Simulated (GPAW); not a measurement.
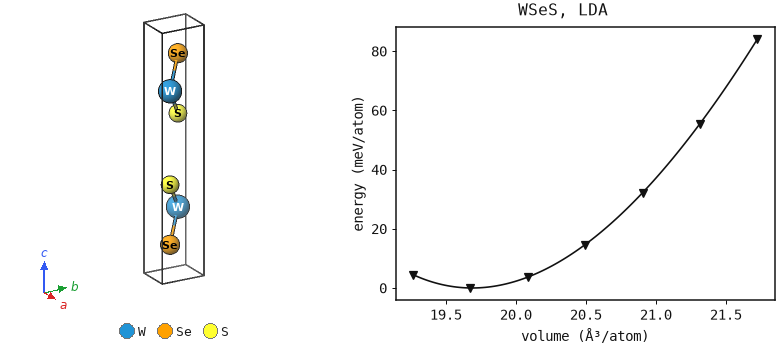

Plotted: energy against volume for WSeS, space group P-3m1 (No. 164). The conventional cell is drawn beside the plot.

The given structure:
```xyz
6
Lattice="3.2481 0.0000 0.0000 -1.6241 2.8129 0.0000 0.0000 0.0000 13.4588" Properties=species:S:1:pos:R:3 pbc="T T T"
W     1.6241    0.9376   10.0019
W     0.0000    1.8753    3.4568
Se    1.6241    0.9376    1.7594
Se    0.0000    1.8753   11.6994
S     0.0000    1.8753    8.4758
S     1.6241    0.9376    4.9829
```

Computed with GPAW 26.7.0: PAW DFT in plane waves, on a grid or in atomic orbitals, no spin polarisation; energies at scaled volumes of the given cell, shape and fractions fixed, counted from the fit's minimum, third-order Birch-Murnaghan fit. Level: LDA.

- k mesh: 6×6×2
- occupations: Fermi–Dirac
- smearing width: 0.05 eV
- potentials: GPAW PAW data sets (gpaw data 1.2.1)
- wave cutoff: 600 eV
- program settings: basis pw

From this curve and the settings, what does the calculation give for the pressure at the same points?

The pressure falls from 3.42 GPa at volume 19.27 Å³/atom to −12.14 GPa at 21.72 Å³/atom, and changes sign near 19.68 Å³/atom.

```
volume (Å³/atom)  pressure (GPa)
           19.27            3.42
           19.68            0.04
           20.09           -2.97
           20.49           -5.67
           20.90           -8.08
           21.31          -10.22
           21.72          -12.14
```

Limits of the calculation: shape and atomic fractions are frozen while scaling, which makes layered, chain and framework solids too stiff.

Timing: the LDA equation of state behind this (6 atoms in its input) needed 5.6 min on one thread of Arm Neoverse V2. The host was shared with other jobs.
